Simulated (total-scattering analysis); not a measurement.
# Heating Cu₃Au-type Cu₃Pt: energy and volume

500 atoms of Cu₃Au-type Cu₃Pt were heated step by step at zero pressure. The method: classical molecular dynamics, EAM universal-3 functions (Foiles, Baskes and Daw, Phys. Rev. B 33, 7983 (1986)). Each point is an average over 5.2 ps; the energy holds the mean potential energy and 3/2 kT of motion.

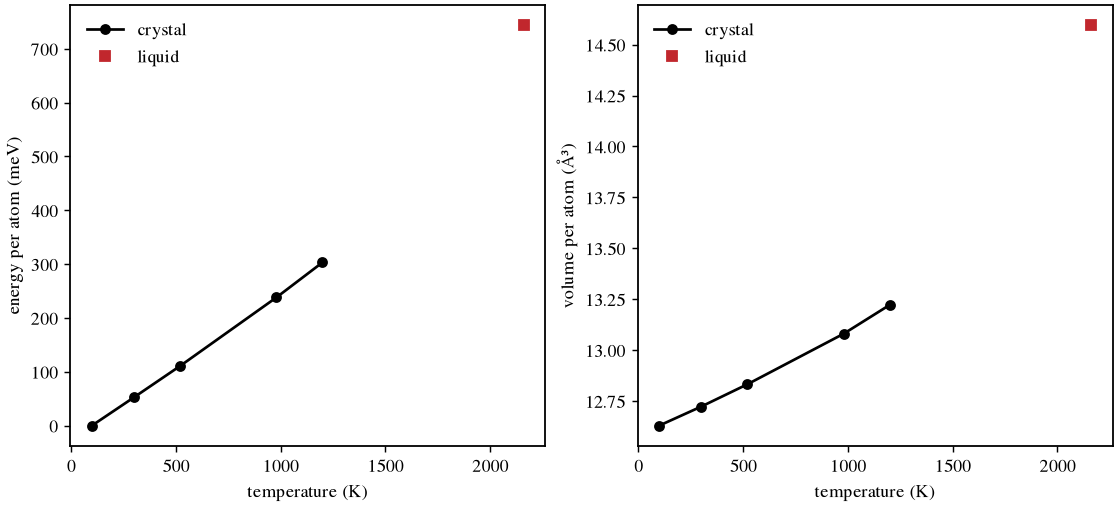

In the crystal the energy rises in a nearly straight line. Up to 520 K its slope is 3.06 k per atom (k is Boltzmann's constant). Classical mechanics gives 3 k for atoms on harmonic springs, half in motion and half in the springs: the rule of Dulong and Petit. Quantum effects, which this run leaves out, would lower it at low temperature. The volume per atom grows with it. A straight line up to 520 K means a linear expansion coefficient of 13 × 10⁻⁶ per K (a third of the relative slope of the volume). That is this potential's value, not a measured one. The crystal still holds at 1200 K, and the run at 2160 K is liquid. The melting point can't be read off from that: a small perfect crystal without a surface overheats, so it may even lie below 1200 K.

```
T (K)    state  energy from the first point (meV/atom)  volume (Å³/atom)
  100  crystal                                     0.0            12.629
  300  crystal                                    52.4            12.723
  520  crystal                                   110.6            12.832
  980  crystal                                   238.0            13.080
 1200  crystal                                   303.2            13.222
 2160   liquid                                   743.5            14.594
```

Values given without a source come from calculations.

The run (LAMMPS, dynamics of 29022 steps in all, Cu3Pt, 500 atoms) took 24 s on 1 thread of AMD EPYC 7R43 (Zen 3), shared host.
